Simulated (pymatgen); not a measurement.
# What a change of the lattice constants does to the lines of MgScAlO₄

MgScAlO₄ (space group R3m, No. 160), a = 3.269 Å and c = 25.070 Å (computed by DFT). Kinematic patterns for Cu Kα₁ radiation (1.5406 Å), computed for this cell and for copies with all axes scaled by −2.0 % and +1.0 %.

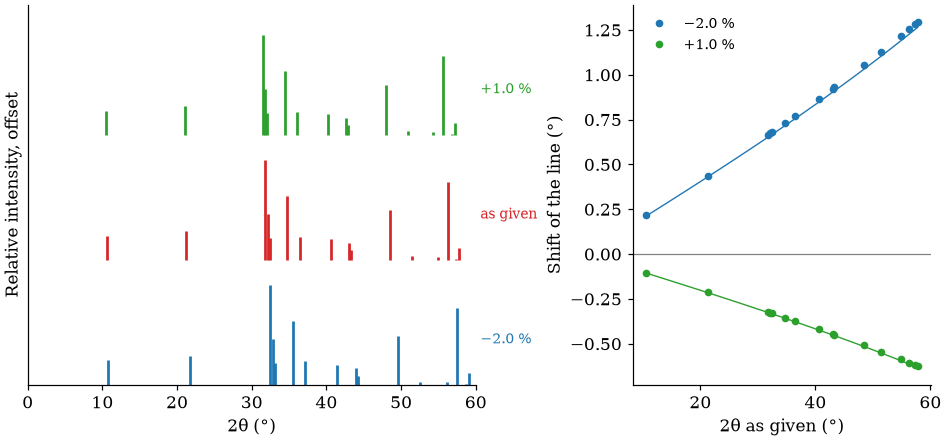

When every axis shrinks by 2.0 %, (003) at 10.58° moves by 0.22° and (1 0 13) at 57.80° by 1.29°. Differentiating Bragg's law gives Δ(2θ) = −2 tan θ · Δd/d (the curves on the right), so the same strain shifts lines at high angles most. That's why lattice constants are best taken from them. The structure is taken as given: this run doesn't tell whether it is the form that the compound takes at room conditions.

Wall times of the underlying runs (pymatgen, X-ray powder pattern, MgScAlO4): 2 runs, 1.4 to 1.5 s each, on 1 thread of Arm Neoverse V1, shared host.
